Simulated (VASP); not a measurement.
# Germanium with PBEsol: from relaxation to properties, part 4 of 4

How well does PBEsol reproduce what experiment finds for Germanium? The cell is relaxed first, and properties follow on it. The start is a cell from a database of measured crystal structures.

VASP 6.6.1, plane waves and PAW; the level of theory is named at each step.

So far. Step 9 (Bands along the symmetry lines (PBEsol + SOC)): There is no gap at this level: valence and conduction bands touch or overlap by little. Step 10 (Starting orbitals for the hybrid): The run ends at a pressure of 0.66 GPa.

## Step 11: Bands along the symmetry lines (HSE06)

This step: HSE06; plane waves and PAW (Ge_d) (VASP 6.6.1).

HSE06 mixes in a quarter of exact exchange at short range, at far higher cost; in semiconductors this cures much of the gap error, while metals seldom gain.

The input, INCAR:

```
SYSTEM = Ge
PREC = Accurate
ENCUT = 410
EDIFF = 1E-06
NELM = 100
ISMEAR = 0
SIGMA = 0.05
LREAL = .FALSE.
ALGO = Normal
LHFCALC = .TRUE.
AEXX = 0.25
GGA = PE
HFSCREEN = 0.2
LASPH = .TRUE.
NBANDS = 20
PRECFOCK = Fast
LORBIT = 11
LWAVE = .FALSE.
LCHARG = .FALSE.
KPAR = 2
```

The input, POSCAR:

```
Ge
1.0
    0.0000000000      2.8320545834      2.8320545834
    2.8320545834      0.0000000000      2.8320545834
    2.8320545834      2.8320545834      0.0000000000
Ge
2
Direct
    0.0000000000      0.0000000000      0.0000000000
    0.2500000000      0.2500000000      0.2500000000
```

The input, KPOINTS:

```
Automatic mesh
0
Gamma
4 4 4
0 0 0
```

The input, KPOINTS_OPT:

```
Line mode
6
Line-mode
Reciprocal
  0.00000000   0.00000000   0.00000000 GAMMA
  0.50000000   0.00000000   0.50000000 X

  0.50000000   0.00000000   0.50000000 X
  0.50000000   0.25000000   0.75000000 W

  0.50000000   0.25000000   0.75000000 W
  0.37500000   0.37500000   0.75000000 K

  0.37500000   0.37500000   0.75000000 K
  0.00000000   0.00000000   0.00000000 GAMMA

  0.00000000   0.00000000   0.00000000 GAMMA
  0.50000000   0.50000000   0.50000000 L

  0.50000000   0.50000000   0.50000000 L
  0.62500000   0.25000000   0.62500000 U

  0.62500000   0.25000000   0.62500000 U
  0.50000000   0.25000000   0.75000000 W

  0.50000000   0.25000000   0.75000000 W
  0.50000000   0.50000000   0.50000000 L

  0.50000000   0.50000000   0.50000000 L
  0.37500000   0.37500000   0.75000000 K

  0.62500000   0.25000000   0.62500000 U
  0.50000000   0.00000000   0.50000000 X
```

Potentials, in the order of the species: Ge_d (PBE family, release 64).

The WAVECAR or CHGCAR of an earlier step is read.

On the command line:

```
$ mpirun -np 2 vasp_std
```

Output:

```text
[banner, memory and clock lines left out]
running    2 mpi-ranks, on    1 nodes
 distrk:  each k-point on    1 cores,    2 groups
 distr:  one band on    1 cores,    1 groups

 POSCAR found type information on POSCAR Ge
 POSCAR found :  1 types and       2 ions
 LDA part: xc-table for (Slater+PW92), standard interpolation
 found WAVECAR, reading the header
 POSCAR, INCAR and KPOINTS ok, starting setup
 FFT: planning ... GRIDC
 FFT: planning ... GRID_SOFT
 FFT: planning ... GRID
 reading WAVECAR
 the WAVECAR file was read successfully
 initial charge from wavefunction
 entering main loop
       N       E                     dE             d eps       ncg     rms          rms(c)
DAV:   1    -0.104924512623E+02   -0.10492E+02   -0.12133E+00   416   0.209E+01    0.105E+00
DAV:   2    -0.104891404058E+02    0.33109E-02   -0.54230E-02   396   0.334E+00    0.748E-01
DAV:   3    -0.104862473739E+02    0.28930E-02   -0.93915E-03   440   0.173E+00    0.508E-01
DAV:   4    -0.104859485154E+02    0.29886E-03   -0.10610E-03   420   0.538E-01    0.317E-01
DAV:   5    -0.104858662606E+02    0.82255E-04   -0.82494E-05   416   0.138E-01    0.192E-01
DAV:   6    -0.104858336805E+02    0.32580E-04   -0.11528E-05   364   0.441E-02    0.115E-01
DAV:   7    -0.104858203893E+02    0.13291E-04   -0.36510E-06   276   0.174E-02    0.681E-02
DAV:   8    -0.104858153274E+02    0.50618E-05   -0.15882E-06   280   0.915E-03    0.402E-02
DAV:   9    -0.104858128504E+02    0.24770E-05   -0.56358E-07   248   0.518E-03    0.237E-02
DAV:  10    -0.104858116278E+02    0.12226E-05   -0.24233E-07   200   0.361E-03    0.140E-02
DAV:  11    -0.104858107136E+02    0.91417E-06   -0.11083E-07   172   0.254E-03
   1 F= -.10485811E+02 E0= -.10485811E+02  d E =-.222215E-15
 Start KPOINTS_OPT (optional k-point list driver)
k-point batch [1-8\60]
       N       E                     dE             ncg
DAV:   1    -0.204542742557E+04   -0.64758E+04      336
DAV:   2    -0.354707882044E+04   -0.15017E+04      320
DAV:   3    -0.375428905523E+04   -0.20721E+03      352
DAV:   4    -0.376274632785E+04   -0.84573E+01      364
DAV:   5    -0.376288718357E+04   -0.14086E+00      388
DAV:   6    -0.376289037875E+04   -0.31952E-02      376
DAV:   7    -0.376289051016E+04   -0.13141E-03      416
DAV:   8    -0.376289051480E+04   -0.46486E-05      336
DAV:   9    -0.376289051499E+04   -0.18265E-06      248
[...]
k-point batch [57-60\60]
       N       E                     dE             ncg
DAV:   1     0.278567206472E+04   -0.46816E+04      172
DAV:   2     0.205038190996E+04   -0.73529E+03      160
DAV:   3     0.195181329265E+04   -0.98569E+02      180
DAV:   4     0.194825460063E+04   -0.35587E+01      184
DAV:   5     0.194819072825E+04   -0.63872E-01      192
DAV:   6     0.194818915322E+04   -0.15750E-02      192
DAV:   7     0.194818909112E+04   -0.62101E-04      188
DAV:   8     0.194818908802E+04   -0.30995E-05      180
DAV:   9     0.194818908787E+04   -0.14841E-06      128
```

It took 12 min on 2 MPI ranks of Intel Xeon Platinum 8259CL at 2.50GHz (Skylake/Cascade Lake), shared host; peak memory 0.49 GiB.

From OUTCAR (step 11):

```text
   k-points           NKPTS =      8   k-points in BZ     NKDIM =     64   number of bands    NBANDS=     20

   NELECT =      28.0000    total number of electrons

  exchange ACFDT corr.  =         0.00000000  see jH, gK, PRB 81, 115126

 E-fermi :   4.9073

 k-point     1 :       0.0000    0.0000    0.0000
  band No.  band energies     occupation
    ...
     10     -23.0144      2.00000
     11      -9.3574      2.00000
     12       4.6361      2.00000
     13       4.6361      2.00000
     14       4.6361      2.00000
     15       5.5852      0.00000
     16       7.9014      0.00000
     17       7.9014      0.00000
     18       7.9014      0.00000
     19      11.9242      0.00000
    ...

 POSITION                                       TOTAL-FORCE (eV/Angst)
 -----------------------------------------------------------------------------------
      0.00000      0.00000      0.00000        -0.000000     -0.000000     -0.000000
      1.41603      1.41603      1.41603         0.000000      0.000000      0.000000
 -----------------------------------------------------------------------------------
    total drift:                               -0.000001     -0.000000     -0.000001

  FREE ENERGIE OF THE ION-ELECTRON SYSTEM (eV)
  ---------------------------------------------------
  free  energy   TOTEN  =       -10.4858107136 eV

  energy  without entropy=      -10.4858107136  energy(sigma->0) =      -10.48581071

[... 8 parts as in an earlier step ...]

[... 8 further parts left out ...]
```

The k-mesh is coarse for exact exchange; levels may shift by about 0.1 eV on a finer one. Spin-orbit coupling is off here; it would split degenerate levels, and it lifts a valence top of Ge p states by about 0.1 eV.

Numbers from this step:

```yaml
free_energy_toten: -10.49 eV
fermi_energy: 4.907 eV
metallic: no
least_gap_on_mesh_and_path: 0.8867 eV
least_direct_gap_on_mesh_and_path: 0.9490 eV
valence_top_at_k: 0, 0, 0
conduction_bottom_at_k: 0.5, 0, 0
least_direct_gap_at_k: 0, 0, 0
```

Electronic bands along the path, in eV, zero at the valence-band top; v1 is the highest filled band, c1 the lowest empty one:

```
    point     v3     v2     v1    c1    c2     c3     c4
        Γ   0.00   0.00   0.00  0.95  3.27   3.27   3.27
        X  -9.67  -3.33  -3.33  1.34  1.34  10.82  10.82
        W  -9.56  -4.20  -4.20  5.26  5.26   5.46   5.46
        K  -9.01  -4.67  -2.85  1.78  4.90   8.33   8.47
        Γ   0.00   0.00   0.00  0.95  3.27   3.27   3.27
        L  -8.25  -1.51  -1.51  0.89  4.50   4.50   7.98
        U  -9.01  -4.67  -2.85  1.78  4.90   8.33   8.47
        W  -9.56  -4.20  -4.20  5.26  5.26   5.46   5.46
        L  -8.25  -1.51  -1.51  0.89  4.50   4.50   7.98
        K  -9.01  -4.67  -2.85  1.78  4.90   8.33   8.47
jump to U  -9.01  -4.67  -2.85  1.78  4.90   8.33   8.47
        X  -9.67  -3.33  -3.33  1.34  1.34  10.82  10.82
```

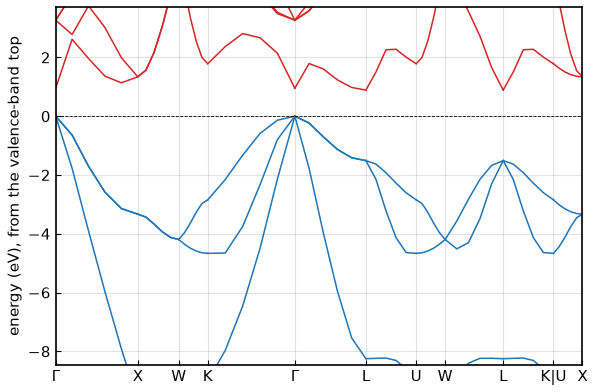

Electronic bands along the path; lines of filled and empty bands in two colours.

The gap is 0.89 eV, indirect, from Γ to L.

## Step 12: Band structure (TB-mBJ)

This step: TB-mBJ; plane waves and PAW (Ge_d) (VASP 6.6.1).

Levels along the symmetry lines show where the bands peak and cross; KPOINTS_OPT computes them in the converged potential. TB-mBJ is a local potential fitted to gaps: it costs far less than a hybrid but gives no energy.

The input, INCAR:

```
SYSTEM = Ge
PREC = Accurate
ENCUT = 410
EDIFF = 1E-06
NELM = 150
ISMEAR = 0
SIGMA = 0.05
LREAL = .FALSE.
ALGO = Normal
METAGGA = MBJ
LASPH = .TRUE.
NBANDS = 26
LORBIT = 11
LWAVE = .FALSE.
LCHARG = .FALSE.
KPAR = 2
```

POSCAR is that of step 11.

The input, KPOINTS:

```
Automatic mesh
0
Gamma
7 7 7
0 0 0
```

Edit KPOINTS_OPT of step 11 so:

```diff
@@ -1,3 +1,3 @@
 Line mode
-6
+16
 Line-mode
```

On the command line:

```
$ mpirun -np 2 vasp_std
```

Output:

```text
[banner, memory and clock lines left out]
running    2 mpi-ranks, on    1 nodes
 distrk:  each k-point on    1 cores,    2 groups
 distr:  one band on    1 cores,    1 groups

 POSCAR found type information on POSCAR Ge
 POSCAR found :  1 types and       2 ions
 [... a notice as in an earlier step ...]

 LDA part: xc-table for (None), standard interpolation
 POSCAR, INCAR and KPOINTS ok, starting setup
 FFT: planning ... GRIDC
 FFT: planning ... GRID_SOFT
 FFT: planning ... GRID
 WAVECAR not read
 entering main loop
       N       E                     dE             d eps       ncg     rms          rms(c)
DAV:   1     0.405203383312E+03    0.40520E+03   -0.11344E+04  1318   0.257E+03
DAV:   2     0.244898363482E+03   -0.16031E+03   -0.15265E+03  1040   0.494E+02
DAV:   3     0.219743845343E+03   -0.25155E+02   -0.24965E+02  1146   0.112E+02
DAV:   4     0.219026272129E+03   -0.71757E+00   -0.71713E+00  1208   0.218E+01
DAV:   5     0.219014508930E+03   -0.11763E-01   -0.11762E-01  1192   0.296E+00    0.393E+00
DAV:   6     0.219723093372E+03    0.70858E+00   -0.33352E+00  1420   0.216E+01    0.188E+00
DAV:   7     0.219469303205E+03   -0.25379E+00   -0.34148E-01  1416   0.732E+00    0.122E+00
DAV:   8     0.219057824577E+03   -0.41148E+00   -0.31020E-01  1424   0.538E+00    0.412E-01
DAV:   9     0.219087178822E+03    0.29354E-01   -0.62612E-02  1230   0.251E+00    0.391E-01
DAV:  10     0.219189257521E+03    0.10208E+00   -0.43363E-03  1308   0.442E-01    0.292E-01
DAV:  11     0.219591931009E+03    0.40267E+00   -0.33460E-02  1368   0.312E+00    0.120E-01
DAV:  12     0.219590644792E+03   -0.12862E-02   -0.33079E-03  1200   0.370E-01    0.112E-01
DAV:  13     0.219405797648E+03   -0.18485E+00   -0.65196E-03  1068   0.643E-01    0.181E-01
DAV:  14     0.219384445213E+03   -0.21352E-01   -0.64951E-03  1142   0.365E-01    0.231E-01
DAV:  15     0.219409328870E+03    0.24884E-01   -0.58486E-04  1106   0.152E-01    0.177E-01
DAV:  16     0.219455576193E+03    0.46247E-01   -0.38617E-04  1070   0.155E-01    0.124E-01
DAV:  17     0.219477338850E+03    0.21763E-01   -0.19621E-04  1126   0.842E-02    0.105E-01
DAV:  18     0.219512724783E+03    0.35386E-01   -0.21077E-04  1074   0.791E-02    0.628E-02
DAV:  19     0.219538433240E+03    0.25708E-01   -0.20627E-04  1104   0.104E-01    0.357E-02
DAV:  20     0.219552038792E+03    0.13606E-01   -0.58136E-05  1170   0.626E-02    0.230E-02
DAV:  21     0.219558498136E+03    0.64593E-02   -0.11003E-05  1108   0.273E-02    0.169E-02
DAV:  22     0.219567487737E+03    0.89896E-02   -0.96556E-06   928   0.166E-02    0.698E-03
DAV:  23     0.219574269523E+03    0.67818E-02   -0.15050E-05   946   0.157E-02    0.119E-03
DAV:  24     0.219574317531E+03    0.48008E-04   -0.42906E-06  1024   0.152E-02    0.519E-04
DAV:  25     0.219574800193E+03    0.48266E-03   -0.35263E-07   592   0.475E-03    0.248E-04
DAV:  26     0.219575062089E+03    0.26190E-03   -0.16880E-07   570   0.419E-03    0.431E-04
DAV:  27     0.219574658927E+03   -0.40316E-03   -0.70589E-08   568   0.216E-03    0.250E-04
DAV:  28     0.219574889737E+03    0.23081E-03   -0.17385E-08   568   0.101E-03    0.916E-05
DAV:  29     0.219574908554E+03    0.18817E-04   -0.75469E-09   568   0.652E-04    0.855E-05
DAV:  30     0.219574964106E+03    0.55552E-04   -0.11566E-09   562   0.275E-04    0.105E-04
DAV:  31     0.219574958737E+03   -0.53685E-05   -0.47841E-10   562   0.210E-04    0.691E-05
DAV:  32     0.219574903270E+03   -0.55467E-04   -0.49938E-10   558   0.181E-04    0.166E-05
DAV:  33     0.219574886756E+03   -0.16514E-04   -0.36349E-10   562   0.115E-04    0.229E-05
DAV:  34     0.219574883986E+03   -0.27697E-05   -0.61565E-11   558   0.506E-05    0.229E-05
DAV:  35     0.219574895984E+03    0.11997E-04   -0.13950E-11   556   0.323E-05    0.865E-06
DAV:  36     0.219574905585E+03    0.96012E-05   -0.25389E-11   556   0.361E-05    0.360E-06
DAV:  37     0.219574902241E+03   -0.33444E-05   -0.99117E-12   556   0.204E-05    0.183E-06
DAV:  38     0.219574901179E+03   -0.10613E-05   -0.19259E-12   556   0.101E-05    0.258E-06
DAV:  39     0.219574903077E+03    0.18981E-05   -0.32531E-13   556   0.466E-06    0.995E-07
DAV:  40     0.219574904036E+03    0.95859E-06    0.26662E-14   556   0.307E-06
   1 F= 0.21957490E+03 E0= 0.21957490E+03  d E =-.362697E-24
 Start KPOINTS_OPT (optional k-point list driver)
k-point batch [1-20\160]
       N       E                     dE             ncg
DAV:   1    -0.409272771233E+04   -0.14597E+05     1276
DAV:   2    -0.745372453085E+04   -0.33610E+04     1048
DAV:   3    -0.796640471950E+04   -0.51268E+03     1138
DAV:   4    -0.798180962242E+04   -0.15405E+02     1152
DAV:   5    -0.798209442741E+04   -0.28480E+00     1190
DAV:   6    -0.798210416633E+04   -0.97389E-02     1188
DAV:   7    -0.798210463403E+04   -0.46770E-03     1300
DAV:   8    -0.798210464909E+04   -0.15062E-04     1036
DAV:   9    -0.798210464978E+04   -0.68703E-06      708
[...]
k-point batch [141-160\160]
       N       E                     dE             ncg
DAV:   1    -0.440450865825E+04   -0.22470E+05     1296
DAV:   2    -0.762202372974E+04   -0.32175E+04     1040
DAV:   3    -0.811754765928E+04   -0.49552E+03     1270
DAV:   4    -0.813234900055E+04   -0.14801E+02     1182
DAV:   5    -0.813262563637E+04   -0.27664E+00     1290
DAV:   6    -0.813263476013E+04   -0.91238E-02     1156
DAV:   7    -0.813263519890E+04   -0.43877E-03     1422
DAV:   8    -0.813263521235E+04   -0.13456E-04      978
DAV:   9    -0.813263521296E+04   -0.60741E-06      746
```

It took 70 s on 2 MPI ranks; peak memory 0.33 GiB; 2.3 min of CPU time.

From OUTCAR (step 12):

```text
   NELECT =      28.0000    total number of electrons

 E-fermi :   5.3451

 k-point     1 :       0.0000    0.0000    0.0000
  band No.  band energies     occupation
    ...
     10     -19.8260      2.00000
     11      -7.5843      2.00000
     12       4.9969      2.00000
     13       4.9969      2.00000
     14       5.0010      2.00000
     15       5.7331      0.00000
     16       7.8169      0.00000
     17       7.8169      0.00000
     18       7.8224      0.00000
     19      12.0888      0.00000
    ...

  Total     -210.3652863   -210.3652863   -210.3652863      0.0000000      0.0000000      0.0000000
  in kB    -7419.0757298  -7419.0757298  -7419.0757298      0.0000000      0.0000000      0.0000000
  external PRESSURE =   -7419.0757298 kB  Pullay stress =       0.0000000 kB

 POSITION                                       TOTAL-FORCE (eV/Angst)
 -----------------------------------------------------------------------------------
      0.00000      0.00000      0.00000        -0.000000     -0.000000     -0.000000
      1.41603      1.41603      1.41603         0.000000      0.000000      0.000000
 -----------------------------------------------------------------------------------
    total drift:                                0.000000      0.000000     -0.000000

  FREE ENERGIE OF THE ION-ELECTRON SYSTEM (eV)
  ---------------------------------------------------
  free  energy   TOTEN  =       219.5749040358 eV

  energy  without entropy=      219.5749040358  energy(sigma->0) =      219.57490404

[... 9 parts as in an earlier step ...]

[... 8 further parts left out ...]
```

This functional is a potential without an energy, so its energies, forces and stress mean nothing and are not read.

This step gave:

```yaml
scf_cycles: 40
bands: 26
irreducible_k_points: 20
fermi_energy: 5.345 eV
least_gap_on_mesh_and_path: 0.7099 eV
least_direct_gap_on_mesh_and_path: 0.7321 eV
conduction_bottom_at_k: 0.5, 0.5, 0.5
```

The electronic bands at the labelled points (eV, zero at the valence-band top; v1 is the highest filled band, c1 the lowest empty one):

```
    point      v4     v3     v2     v1    c1    c2     c3     c4
        Γ  -12.59   0.00   0.00   0.00  0.73  2.82   2.82   2.82
        X   -8.69  -8.69  -2.98  -2.98  1.22  1.23  10.00  10.01
        W   -8.60  -8.60  -3.73  -3.72  4.71  4.71   5.06   5.06
        K   -9.17  -8.10  -4.13  -2.55  1.61  4.46   7.70   7.70
        Γ  -12.59   0.00   0.00   0.00  0.73  2.82   2.82   2.82
        L  -10.51  -7.36  -1.36  -1.36  0.71  4.02   4.02   7.76
        U   -9.17  -8.10  -4.13  -2.55  1.61  4.46   7.70   7.70
        W   -8.60  -8.60  -3.73  -3.72  4.71  4.71   5.06   5.06
        L  -10.51  -7.36  -1.36  -1.36  0.71  4.02   4.02   7.76
        K   -9.17  -8.10  -4.13  -2.55  1.61  4.46   7.70   7.70
jump to U   -9.17  -8.10  -4.13  -2.55  1.61  4.46   7.70   7.70
        X   -8.69  -8.69  -2.98  -2.98  1.22  1.23  10.00  10.01
```

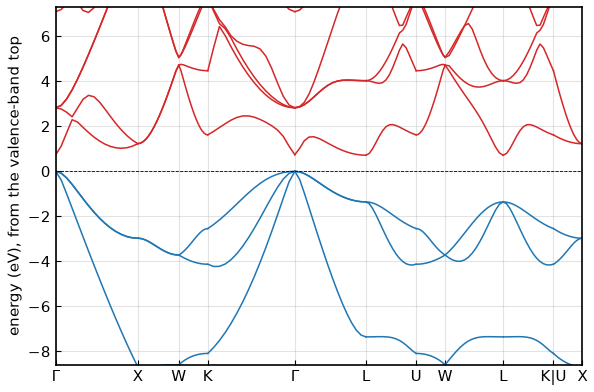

Electronic bands along the path; lines of filled and empty bands in two colours.

The gap moves by -0.18 eV against HSE06, which ran on another mesh.

## Step 13: What came out

```yaml
relaxed_volume: 22.71 Å³/atom
relaxed_conventional_cell_a_b_c: 5.664, 5.664, 5.664 Å
space_group_after_relaxing_within_0p02_a: Fd-3m (No. 227)
band_gap: none; the bands touch or overlap by little
dos_at_the_fermi_level: 1.5e-4 states/eV/cell
highest_zone_centre_mode: 283 cm⁻¹
shallowest_level_of_the_frozen_cores: Ge1 3p, 110.9 eV deep
band_gap_pbesol_soc: none; the bands touch or overlap by little
band_gap_hse06: 0.887 eV, indirect (least direct gap of that run 0.949 eV)
band_gap_tb_mbj: 0.710 eV, indirect (least direct gap of that run 0.732 eV)
```

What this shows: With PBEsol, Germanium relaxes to 22.71 Å³/atom in space group Fd-3m (held by the symmetry of the run) and has valence and conduction bands that touch or overlap by little (a semimetal, or a small gap that this level closes) (HSE06 opens 0.887 eV) (TB-mBJ opens 0.710 eV). Against the listed cell the volume lies +0.3 %. Zone-centre phonons (PBEsol): The highest mode in this list at Γ lies at 282.6 cm⁻¹. Bands along the symmetry lines (PBEsol + SOC): Of the bands kept, 2 cross the Fermi level on this path (spinor bands, one electron each). Bands along the symmetry lines (HSE06): The path shows an indirect gap of 0.89 eV (valence top at Γ, conduction bottom at L). The least direct gap is 0.95 eV. Band structure (TB-mBJ): The path shows an indirect gap of 0.71 eV (valence top at Γ, conduction bottom at L). The least direct gap is 0.73 eV. The other levels ran on the cell relaxed with PBEsol, and without spin-orbit coupling unless named. LASPH was switched on together with spin-orbit coupling, so shifts put down to the coupling hold both changes. Modes at Γ alone can't show that the crystal is stable at other wave vectors, and the LO-TO splitting is not included. No search among competing phases was made. All values are for a static lattice at zero temperature.

Computed beside measured:

| quantity | measured | PBEsol | HSE06 | TB-mBJ |
| --- | --- | --- | --- | --- |
| lattice constant a (Å) | 5.658 | 5.664 (+0.1 %) | - | - |
| band gap (direct gap) (eV) | 0.807 | - | 0.95 (+0.14 eV) | 0.73 (-0.07 eV) |
| Raman mode, Ge-Ge optical phonon peak … (cm⁻¹) | 300 | 283 (-5.8 %) | - | - |

Measured values from pmc:9151678 (2022), arxiv:2109.02782 (2021) and pmc:9440008 (2022).

Verdict: The lattice constant a is off by +0.1 %: good agreement. For the band gap, of the levels listed nearest comes TB-mBJ (-0.07 eV, good agreement) and farthest HSE06 (+0.14 eV, good agreement). An optical gap can lie under the band gap by the exciton's binding. Zero-point and thermal motion shift the measured gap. The Raman mode is off by -5.8 %: fair agreement. The grades are ours: good and fair within 0.7 and 1.5 % for the lattice constant a and 3 and 7 % for the Raman mode. Zero-point motion and thermal expansion are not in the computed lattice constants and Raman mode.

[Lines on the potential files, build, host, timing and source positions are cut from VASP's logs without a mark.]

[Logs are printed without paths, hosts, clocks, repeated set-up lines and the standing remarks that a program may print on its own settings, such as how far it seeks lower states.]

[Hosts, paths, dates, database ids (printed as entryN), source tags and the programs' standing remarks are cut or masked in the printed files.]

[A measured line is paired with the nearest computed mode of its activity, which favours agreement.]

[In band tables of VASP the shares of atoms and orbitals are scaled to a sum of 1 inside the atoms' spheres.]
